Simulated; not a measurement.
**InGaSe2 (model structure): what the settings do to the optical spectrum**

How far do the settings move the optical read-outs of InGaSe2 (model structure)? The cell was made here by substitution or stacking, whether or not such a phase is known.

Method: DFT, PBE, plane-wave PAW, default files, scalar-relativistic, independent-particle optical response without local fields.

### 1. Set-up

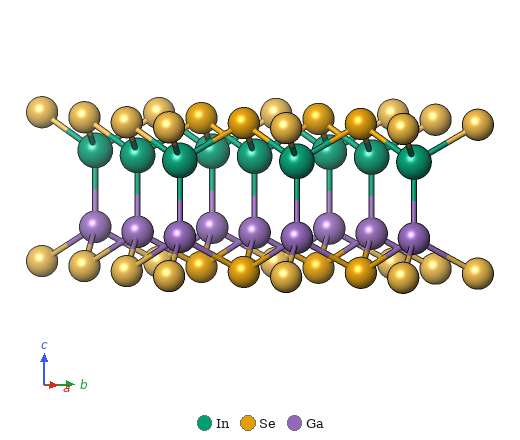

The cell as given, from the side, with the c axis up (indium teal, selenium orange, gallium purple). 2×2×1 cells are drawn. Some periodic images of atoms are drawn too.

The cell holds 4 atoms: 1 In, 2 Se and 1 Ga. Cell: a = 3.915 Å, b = 3.915 Å, c = 33.643 Å, α = 90.0°, β = 90.0°, γ = 60.0°. The Ga of the upper face replaced by In in a single layer of GaSe. Vacuum lies along c. The height across the vacuum is the one that the program set for its solve, not the one typed.

### 2. Relaxation

Spectra hang on bond lengths, so the cell is first brought to its minimum.

This step: DFT, PBE, plane-wave PAW, default files, scalar-relativistic, relaxation.

input.yaml

```yaml
crystal:
  lattice:
    - [3.91454262, 0.0, 0.0]
    - [1.95727131, 3.39009335, 0.0]
    - [0.0, 0.0, 20.74487116]
  atoms:
    - { symbol: In, position: [0.0, 0.0, 0.56086534] }
    - { symbol: Se, position: [0.66666667, 0.66666667, 0.61861566] }
    - { symbol: Se, position: [0.66666667, 0.66666667, 0.38138434] }
    - { symbol: Ga, position: [0.0, 0.0, 0.43908341] }
  periodic: [true, true, false]
kpoints:
  mp_grid: { grid: [8, 8, 1] }
scf:
  occupations: { method: fermi_dirac, width: 0.05 }
hamiltonian:
  xc: pbe
  pseudopotentials: { kind: paw }
output:
  forces: true
  stress: true
relax:
  f_tol: 0.02
  max_steps: 50
  cell: {}
```

On the command line:

```
$ dft run input.yaml --threads 4 --pin off --max-ram 8192MiB --backend cpu --events-out ev --progress --plain --runs-dir out
```

Numbers of over 12 decimals in the logs are rounded to 6 here.

Output:

```text
[...]
cell:  # Å, volume = 452.9032 Å³
    - [3.942686, 0, 0]
    - [1.971343, 3.414466, 0]
    - [0, 0, 33.642666]
  atoms:
    - { symbol: In, position: [3.411175265698064e-18, 0, 0.346049] }
    - { symbol: Se, position: [0.666667, 0.666667, 0.386088] }
    - { symbol: Se, position: [0.666667, 0.666667, 0.233818] }
    - { symbol: Ga, position: [-2.4639820078885483e-18, 0, 0.267261] }
[key lines of the parts left out:]
SCF converged after 9 iterations
Free energy (F): -20321.150412 eV
Fermi energy:    -5.147546 eV
P = ½ c Tr σ = 0.0074 N/m
```

It took 17 s on 4 threads of Arm Neoverse V2, shared host; peak memory 0.79 GiB; 66 s of CPU time.

With the open boundary the program solves in a cell lengthened to 33.6 Å along the normal; volumes below are of that cell.

Step by step:

| step | energy less that of the first step (eV) | largest force component (eV/Å) | volume (Å³) |
| --- | --- | --- | --- |
| 1 | 0.0000 | 1.2675 | 446.46 |
| 2 | -0.1360 | 0.5965 | 451.33 |
| 3 | -0.1656 | 0.0282 | 451.88 |
| 4 | -0.1657 | 0.0076 | 452.47 |
| 5 | -0.1657 | 0.0020 | 452.90 |
| 6* | -0.1660 | 0.0020 | 452.90 |

Relaxation steps marked * repeat the geometry before them on a plane-wave basis chosen anew for their cell, so energy and pressure can jump there.

The run keeps the 6 symmetry operations that it works with, so distortions that break them were not tested.

| cell as run | before | after | change |
| --- | --- | --- | --- |
| a (Å) | 3.915 | 3.943 | +0.7 % |
| b (Å) | 3.915 | 3.943 | +0.7 % |

The atoms that moved most (Å, along periodic axes as changes of fractional coordinates times the final cell, across vacuum about the mean position):

```
atom     dx     dy      dz  length
 Se2  0.000  0.000   0.156   0.156
 Ga4  0.000  0.000  -0.117   0.117
 Se3  0.000  0.000  -0.045   0.045
 In1  0.000  0.000   0.007   0.007
```

The relaxation ends with a largest force component of 0.0020 eV/Å.

### 3. Spectrum

With the density converged, the vertical transitions are summed over the zone.

This step: DFT, PBE, plane-wave PAW, default files, scalar-relativistic, independent-particle optical response without local fields.

input.yaml

```yaml
crystal:
  lattice:
    - [3.9426858293, 0.0, 0.0]
    - [1.9713429146, 3.4144660873, 0.0]
    - [0.0, 0.0, 33.642666337]
  atoms:
    - { symbol: In, position: [0.0, 0.0, 0.3460487238] }
    - { symbol: Se, position: [0.6666666667, 0.6666666667, 0.3860884109] }
    - { symbol: Se, position: [0.6666666667, 0.6666666667, 0.2338183889] }
    - { symbol: Ga, position: [0.0, 0.0, 0.2672606172] }
  periodic: [true, true, false]
kpoints:
  mp_grid: { grid: [8, 8, 1] }
scf:
  occupations: { method: fixed }
hamiltonian:
  xc: pbe
  pseudopotentials: { kind: paw }
output:
  optics:
    e_range: [0, 10]
    de: 0.05
    sigma: 0.1
    nscf_kmesh: { grid: [15, 15, 1] }
    bands: { spectra_wanted_up_to: 10 }
```

Output:

```text
[...]
Crystal: 4 atoms, lattice volume = 452.903 Å³
Basis set: ecut = 420 eV, 8981 PW (Γ)
Bands: 35, of which v1, the nominal top of the filled ones, is band 29 counted from 1 (28 counted from 0)
[...]
k-points: 10 of 64 (time reversal used)
[...]
SCF 1 converged in 14 iterations: F = -20321.150477 eV  dr2 = 1.29e-12
[...]
SCF converged after 14 iterations
Free energy (F): -20321.150477 eV
[...]
Fermi energy:    -5.899723 eV
[...]
(head of the table of spectra)
# eps_inf(xx yy zz) = 2.920567 2.920567 2.823179
# eps_inf_bands = all
# eps_inf_summed_bands(xx yy zz) = 2.888356 2.888356 2.789268
# eps_inf_completed(xx yy zz) = 2.920567 2.920567 2.823179
# k_sum = mesh_cells
# eps2_relative_error = 0.0013
# eps_inf_relative_error = 0.0040
# f_sum_n_eff(xx yy zz) = 19.353865 19.353865 19.158550 of n_electrons = 58.000000
# f_sum_n_eff_momentum_only(xx yy zz) = 17.683147 17.683147 17.406103
# n_bands = 67
# n_bands_set_by = photon_energy
# valid_up_to_ev = 15.105404
# evaluated_top_ev = 64.800000
# all_electron_strengths = true
# band_completion = completed
# lanczos_steps = 8
# wanted_up_to_ev = 10.000000
# change_inside_cells = 0.0004 (estimated)
```

Wall time 87 s (4 threads); peak memory 1.5 GiB; 5.6 min of CPU time.

This step gave:

| Item | Value |
| --- | --- |
| static polarisability along x | 5.142 Å |
| onset (0.5 % absorbance, or the direct gap if higher) | 1.640 eV |
| strongest absorbance peak | 3.913 eV |
| peak absorbance | 33.45 % |
| least direct gap on the mesh | 1.480 eV |
| bands summed | 67 |
| spectra valid up to | 15.11 eV |
| program's estimate of the k-sum error in Im epsilon | 0.13 % |
| electrons in the f-sum | 19.35 |

Table of absorbance of the free sheet, E ∥ x or y by photon energy; read off at these points:

| photon energy (eV) | absorbance of the free sheet, E ∥ x or y (%) |
| --- | --- |
| 1.00 | 0 |
| 1.50 | 0.0513 |
| 2.00 | 0.666 |
| 2.50 | 3.56 |
| 3.00 | 4.27 |
| 3.50 | 10.8 |
| 3.90 | 33.4 |
| 4.00 | 30.2 |
| 4.50 | 18.6 |
| 5.00 | 15.2 |
| 5.50 | 13.6 |
| 6.00 | 20.8 |
| 6.50 | 16.7 |
| 7.00 | 12.6 |
| 7.50 | 9.06 |
| 8.00 | 9.03 |
| 8.50 | 6.01 |
| 9.00 | 7.60 |
| 9.50 | 6.25 |
| 10.00 | 6.47 |

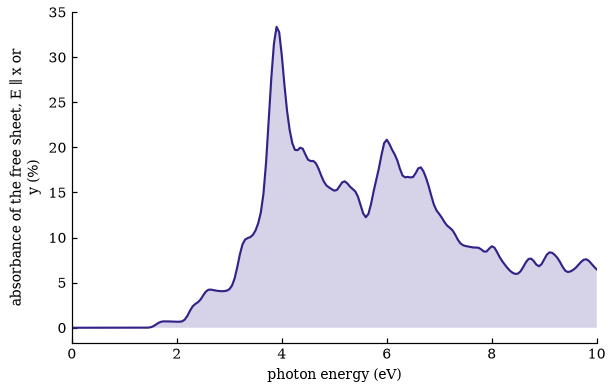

Absorbance of the free sheet, E ∥ x or y, plotted against photon energy.

### 4. Settings drawn wide

Against step 3, at the same geometry, the occupations and the smearing width change.

A run with unusual but legal settings.

input.yaml, as its differences from that of step 3:

```diff
@@ -14,3 +14,3 @@
 scf:
-  occupations: { method: fixed }
+  occupations: { method: gaussian, width: 0.05 }
 hamiltonian:
```

Output:

```text
[...]
Crystal: 4 atoms, lattice volume = 452.903 Å³
Basis set: ecut = 420 eV, 8981 PW (Γ)
Bands: 35, of which v1, the nominal top of the filled ones, is band 29 counted from 1 (28 counted from 0)
[...]
k-points: 10 of 64 (time reversal used)
[...]
SCF 1 converged in 13 iterations: F = -20321.150477 eV  dr2 = 8.69e-12
[...]
SCF converged after 13 iterations
Free energy (F): -20321.150477 eV
[...]
Fermi energy:    -5.203091 eV
[...]
(head of the table of spectra)
# eps_inf(xx yy zz) = 2.920567 2.920567 2.823178
# eps_inf_bands = all
# eps_inf_summed_bands(xx yy zz) = 2.888356 2.888356 2.789268
# eps_inf_completed(xx yy zz) = 2.920567 2.920567 2.823178
# k_sum = mesh_cells
# eps2_relative_error = 0.0013
# eps_inf_relative_error = 0.0040
# f_sum_n_eff(xx yy zz) = 19.353864 19.353864 19.158549 of n_electrons = 58.000000
# f_sum_n_eff_momentum_only(xx yy zz) = 17.683146 17.683146 17.406102
# n_bands = 67
# n_bands_set_by = photon_energy
# valid_up_to_ev = 15.105400
# evaluated_top_ev = 64.800000
# all_electron_strengths = true
# band_completion = completed
# lanczos_steps = 8
# wanted_up_to_ev = 10.000000
# change_inside_cells = 0.0004 (estimated)
```

Run time: 88 s. Hardware: 4 threads; peak memory 1.5 GiB; 5.6 min of CPU time.

The runs together. The absorbance of the free sheet by photon energy; read off at these points:

```csv
photon energy (eV),base run (%),settings drawn wide (%)
1.00,0,0
1.50,0.0513,0.0513
2.00,0.666,0.666
2.50,3.56,3.56
3.00,4.27,4.27
3.50,10.8,10.8
3.90,33.4,33.4
4.00,30.2,30.2
4.50,18.6,18.6
5.00,15.2,15.2
5.50,13.6,13.6
6.00,20.8,20.8
6.50,16.7,16.7
7.00,12.6,12.6
7.50,9.06,9.06
8.00,9.03,9.03
8.50,6.01,6.01
9.00,7.60,7.60
9.50,6.25,6.25
10.00,6.47,6.47
```

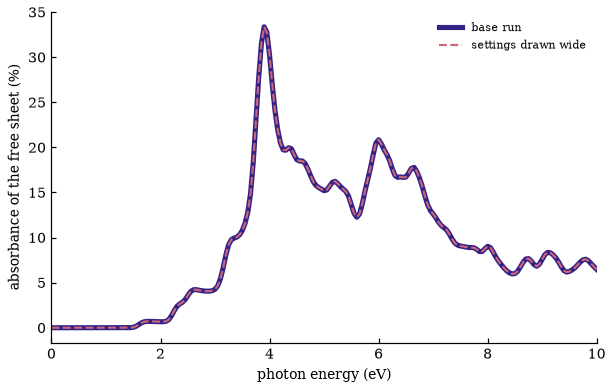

Absorbance of the free sheet against photon energy.

The static polarisability stays at 5.14 Å, the least direct gap stays at 1.48 eV, the onset stays at 1.64 eV and the strongest peak stays at 3.91 eV, at about the same cost.

### 5. Functional LDA

The cell stays as it is, so only the potential changes with the functional.

This step: DFT, LDA, plane-wave PAW, default files, scalar-relativistic, independent-particle optical response without local fields.

input.yaml, as its differences from that of step 4:

```diff
@@ -14,5 +14,5 @@
 scf:
-  occupations: { method: gaussian, width: 0.05 }
+  occupations: { method: fixed }
 hamiltonian:
-  xc: pbe
+  xc: lda
   pseudopotentials: { kind: paw }
```

Output:

```text
[...]
Crystal: 4 atoms, lattice volume = 452.903 Å³
Basis set: ecut = 420 eV, 8981 PW (Γ)
Bands: 35, of which v1, the nominal top of the filled ones, is band 29 counted from 1 (28 counted from 0)
[...]
k-points: 10 of 64 (time reversal used)
[...]
SCF 1 converged in 14 iterations: F = -19932.364490 eV  dr2 = 6.02e-13
[...]
SCF converged after 14 iterations
Free energy (F): -19932.364490 eV
[...]
Fermi energy:    -6.123356 eV
[...]
(head of the table of spectra)
# eps_inf(xx yy zz) = 3.049673 3.049673 2.920836
# eps_inf_bands = all
# eps_inf_summed_bands(xx yy zz) = 3.016912 3.016912 2.886431
# eps_inf_completed(xx yy zz) = 3.049673 3.049673 2.920836
# k_sum = mesh_cells
# eps2_relative_error = 0.0004
# eps_inf_relative_error = 0.0040
# f_sum_n_eff(xx yy zz) = 19.323809 19.323809 19.132244 of n_electrons = 58.000000
# f_sum_n_eff_momentum_only(xx yy zz) = 17.671887 17.671887 17.402247
# n_bands = 66
# n_bands_set_by = photon_energy
# valid_up_to_ev = 15.043221
# evaluated_top_ev = 64.650000
# all_electron_strengths = true
# band_completion = completed
# lanczos_steps = 8
# wanted_up_to_ev = 10.000000
# change_inside_cells = 0.0004 (estimated)
```

Wall time 90 s (4 threads); peak memory 1.5 GiB; 5.7 min of CPU time.

This step gave:

- static polarisability along x: 5.487 Å
- onset (0.5 % absorbance, or the direct gap if higher): 1.463 eV
- strongest absorbance peak: 3.797 eV
- peak absorbance: 34.87 %
- least direct gap on the mesh: 1.336 eV
- bands summed: 66
- spectra valid up to: 15.04 eV
- program's estimate of the k-sum error in Im epsilon: 0.04 %
- electrons in the f-sum: 19.32

The absorbance of the free sheet has structure finer than the step of the table below, so its rows give means over 0.5 eV, whole bins alone (the curve runs from 0 to 10 eV). Peaks (eV: height): base run 3.90: 33.4, 6.00: 20.8; functional LDA 3.80: 34.9, 5.90: 21.7.

The runs together. Table of absorbance of the free sheet by photon energy; means over each step:

```
photon energy (eV)  base run (%)  functional LDA (%)
               1.0             0              2.2e-4
               1.5         0.213               0.474
               2.0         0.831                1.42
               2.5          3.41                3.71
               3.0          5.21                6.76
               3.5          12.4                16.5
               4.0          27.0                25.5
               4.5          18.9                17.5
               5.0          15.8                15.4
               5.5          14.1                14.5
               6.0          18.9                19.2
               6.5          17.1                16.6
               7.0          12.9                11.6
               7.5          9.34                8.79
               8.0          8.38                8.07
               8.5          6.62                6.46
               9.0          7.65                7.57
               9.5          6.78                6.40
```

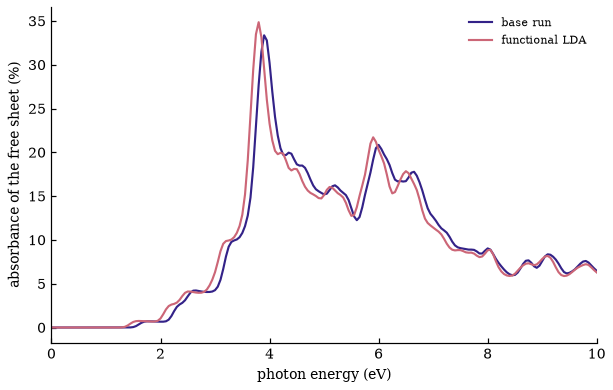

Absorbance of the free sheet, plotted against photon energy.

The static polarisability goes from 5.14 to 5.49 Å, the least direct gap goes from 1.48 to 1.34 eV, the onset goes from 1.64 to 1.46 eV and the strongest peak goes from 3.91 to 3.80 eV, at about the same cost.

### 6. A changed input

In this try the input is made faulty on purpose, to show what that does.

This step: DFT, PBE, plane-wave PAW, default files, scalar-relativistic, independent-particle optical response without local fields.

input.yaml, as its differences from that of step 5:

```diff
@@ -15,4 +15,6 @@
   occupations: { method: fixed }
+  conv_thr: 60
+  max_iter: 100
 hamiltonian:
-  xc: lda
+  xc: pbe
   pseudopotentials: { kind: paw }
```

Output:

```text
Error: YAML parse error: error: line 16 column 3: unknown field `conv_thr`, expected one of max_iter, algorithm, n_extra_bands, self_checks, convergence, lower_state_search, omitted_lower_state_checks, lower_solution_reach, mixing, occupations, eigensolver, initial_density, exx
  --> <input>:16:3
   |
14 | scf:
15 |   occupations: { method: fixed }
16 |   conv_thr: 60
   |   ^ unknown field `conv_thr`, expected one of max_iter, algorithm, n_extra_bands, self_checks, convergence, lower_state_search, omitted_lower_state_checks, lower_solution_reach, mixing, occupations, eigensolver, initial_density, exx
17 |   max_iter: 100
18 | hamiltonian:
   |
```

Wall time 0.02 s (4 threads); peak memory 0.021 GiB.

The run ended with an error.

The program's message: “Error: YAML parse error: error: line 16 column 3: unknown field `conv_thr`, expected one of max_iter, algorithm, n_extra_bands, self_checks, convergence, lower_state_search, omitted_lower_state_checks …”

The change that led to it: scf.conv_thr = 60.

The cure is to go back to the base run's input.

### 7. Second-order susceptibility

The static χ(2) follows from first-order wave functions by the 2n+1 theorem, local fields included.

This step: DFT, PBE, plane-wave PAW, default files, scalar-relativistic, static second-order response by perturbation theory.

input.yaml, the sections that differ from step 6:

```yaml
scf:
  occupations: { method: fixed }
dielectric:
  raman: true
# crystal, kpoints, hamiltonian: as in step 6
# output: removed
```

Output:

```text
Engine: dft, aarch64-unknown-linux-gnu
Pseudopotentials: kind: paw
Pseudopotential: In, paw, valence charge 13, recommended cutoff 420 eV (normal), In.paw
Pseudopotential: Se, paw, valence charge 16, recommended cutoff 420 eV (normal), Se.paw
Pseudopotential: Ga, paw, valence charge 13, recommended cutoff 420 eV (normal), Ga.paw
Functional definition: PBE
  parameter kappa = 0.804
  parameter beta = 0.066725
  exchange = pbe_x(kappa = kappa, mu = beta*pi^2/3)
  correlation = pbe_c(beta = beta)
Crystal: 4 atoms, lattice volume = 452.903 Å³
Basis set: ecut = 420 eV, 8981 PW (Γ), exchange–correlation on 54×54×450 points (8 copies of the dense FFT grid, shifted against one another)
Bands: 35, of which v1, the nominal top of the filled ones, is band 29 counted from 1 (28 counted from 0)
Symmetry: 6 space group operations
k-points: 21 of 64 (irreducible under 2 space group operations, time reversal used)
Non-local potential: In, projectors of the file, l = 0: 2, l = 1: 2, l = 2: 2, l = 3: 2
Non-local potential: Se, projectors of the file, l = 0: 2, l = 1: 2, l = 2: 3, l = 3: 1
Non-local potential: Ga, projectors of the file, l = 0: 2, l = 1: 2, l = 2: 3, l = 3: 1
PAW form: soft (Blöchl's): semilocal exchange-correlation on the pseudo side does not see the compensation charge
PAW one-centre angular grid: In, 590 points (default); XC on 64 Gauss nodes
PAW one-centre angular grid: Se, 590 points (default); XC on 64 Gauss nodes
PAW one-centre angular grid: Ga, 590 points (default); XC on 64 Gauss nodes
Initial density: superposition of atomic densities (neutral atoms: chi_scale 0, normalization atom), corrected by the library's trained network
Initial wavefunctions: pseudopotential atomic-orbital guess
Functional: x = pbe(κ = 0.804, μ = 0.219515), c = pbe(β = 0.066725)
SCF iter   1: F=—  HF=-20321.158759 eV  |F-HF|=—  |Δ(HF+E_count)|=         —  Δρ=1.14e-3  dr2=5.93e-2  ethr=1.77e-3  ⟨swp⟩=6.9  Hψ=2921  notcnv=0  defer=84
preconditioner: auto → Resta (q_TF=auto, 1.937 Å⁻¹)  ε∞=1.6  [insulator: Δε(μ)=1.433 eV  Ē_g=14.054 eV  n_scr=62 (ndim 8)  ℏωp=10.8 eV  f_vac=0.742  ε∞_Penn≈1.6  vacuum switching on, ρ_ref=1.4e-2 e/Å³]
SCF iter   2: F=—  HF=-20321.177320 eV  |F-HF|=—  |Δ(HF+E_count)|=   1.86e-2  Δρ=1.99e-3  dr2=2.76e-1  ethr=1.02e-4  ⟨swp⟩=4.2  Hψ=1518  notcnv=0  defer=84
SCF iter   3: F=—  HF=-20321.150069 eV  |F-HF|=—  |Δ(HF+E_count)|=   2.73e-2  Δρ=3.22e-4  dr2=1.43e-3  ethr=1.02e-4  ⟨swp⟩=3.8  Hψ=903  notcnv=0  defer=84
SCF iter   4: F=—  HF=-20321.150375 eV  |F-HF|=—  |Δ(HF+E_count)|=   3.05e-4  Δρ=1.77e-4  dr2=3.79e-4  ethr=2.47e-6  ⟨swp⟩=3.0  Hψ=1433  notcnv=0  defer=84
SCF iter   5: F=—  HF=-20321.150394 eV  |F-HF|=—  |Δ(HF+E_count)|=   1.92e-5  Δρ=5.92e-5  dr2=2.13e-5  ethr=6.53e-7  ⟨swp⟩=2.9  Hψ=1085  notcnv=0  defer=84
SCF iter   6: F=—  HF=-20321.150414 eV  |F-HF|=—  |Δ(HF+E_count)|=   2.02e-5  Δρ=2.37e-5  dr2=7.38e-6  ethr=3.67e-8  ⟨swp⟩=3.0  Hψ=1435  notcnv=0  defer=84
SCF iter   7: F=—  HF=-20321.150414 eV  |F-HF|=—  |Δ(HF+E_count)|=   4.39e-7  Δρ=9.87e-6  dr2=4.65e-7  ethr=1.27e-8  ⟨swp⟩=2.6  Hψ=1098  notcnv=0  defer=84
SCF iter   8: F=—  HF=-20321.150412 eV  |F-HF|=—  |Δ(HF+E_count)|=   1.62e-6  Δρ=2.73e-6  dr2=3.97e-8  ethr=8.02e-10  ⟨swp⟩=3.0  Hψ=1498  notcnv=0  defer=84
SCF iter   9: F=—  HF=-20321.150412 eV  |F-HF|=—  |Δ(HF+E_count)|=   2.33e-8  Δρ=8.09e-7  dr2=2.45e-9  ethr=6.84e-11  ⟨swp⟩=2.9  Hψ=1512  notcnv=0  defer=84
SCF iter  10: F=—  HF=-20321.150412 eV  |F-HF|=—  |Δ(HF+E_count)|=   1.66e-8  Δρ=3.30e-7  dr2=4.30e-10  ethr=4.23e-12  ⟨swp⟩=2.6  Hψ=1452  notcnv=0  defer=84
[...]
SCF iter  12: F=—  HF=-20321.150412 eV  |F-HF|=—  |Δ(HF+E_count)|=  9.68e-10  Δρ=6.40e-8  dr2=1.47e-10  ethr=1.00e-12  ⟨swp⟩=2.0  Hψ=789  notcnv=0
SCF iter  13: F=-20321.150412 eV  HF=-20321.150412 eV  |F-HF|=2.07e-10  |Δ(HF+E_count)|=  3.09e-10  Δρ=2.62e-8  dr2=9.19e-12  ethr=1.00e-12  ⟨swp⟩=2.4  Hψ=1519  notcnv=0
SCF 1 converged in 13 iterations: F = -20321.150412 eV  dr2 = 9.19e-12
[...]
NSCF: frozen V_eff on 1 k-points
DFPT response loops at Γ: preconditioner auto → none (the input reference at scf.mixing.eps_inf says where Resta's filter doesn't serve); β = 0.50; Broyden in place of MSR1
── the response to a field inside a basis, on 16×16×2 k-points: an SCF that follows is theirs, and a resumed run solves both again ──
Bands: 30, of which v1, the nominal top of the filled ones, is band 29 counted from 1 (28 counted from 0)
k-points: 136 of 512 (irreducible under 2 space group operations, time reversal used)
[...]
Eigensolver: Dense (136 Hₖ)
[...]
SCF 1 converged in 8 iterations: F = -20321.124627 eV  dr2 = 3.22e-11
[...]
DFPT response loops at Γ: mixed as the last ones told, above
DFPT response loops at Γ: mixed as the last ones told, above
```

It took 25 min on 4 threads; peak memory 3.8 GiB.

The run was cut off at the time limit after its SCF cycle had converged; no result of it is taken.

[end of part 1 of 2]

[Logs are printed without paths, hosts, clocks, repeated set-up lines and the standing remarks that a program may print on its own settings, such as how far it seeks lower states.]

[Hosts, paths, dates, database ids (printed as entryN), source tags and the programs' standing remarks are cut or masked in the printed files.]
